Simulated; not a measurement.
# EuRh₂Si₂: which moments are parallel?

EuRh₂Si₂ (space group I4/mmm, No. 139). Collinear spins, LDA+U. Arrows show the moments; their direction in space is only a way to draw them. Other atoms are drawn small. Thin lines mark a cell that repeats in the calculation.

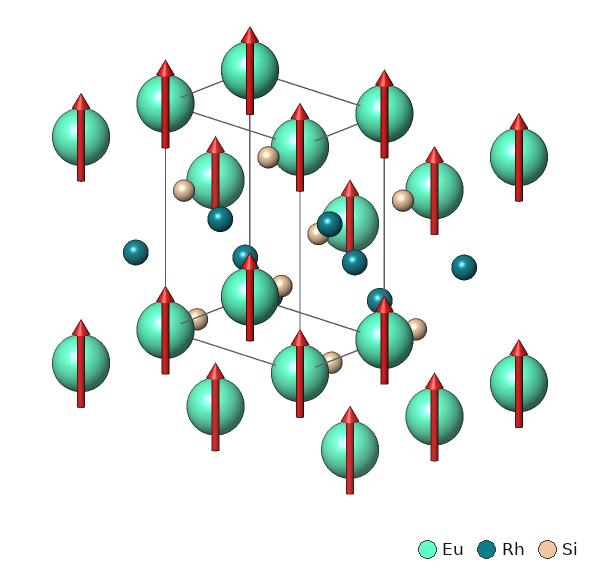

The Eu atoms carry 6.87 μB each, as the program attributes them to the atoms. The cell that ran holds one such atom, so the moments of all Eu atoms are parallel by construction. Whether this order is the lowest in energy takes runs of other orders to tell.

Cost of the run (SCF and magnetic anisotropy, from a saved state, LDA+U, spin-polarised, EuSi2Rh2, 5 atoms, k-mesh 12×12×12, cutoff 420 eV): 67 s of wall time on 4 threads of Arm Neoverse V2, shared host. The earlier runs whose files it reads are not counted.
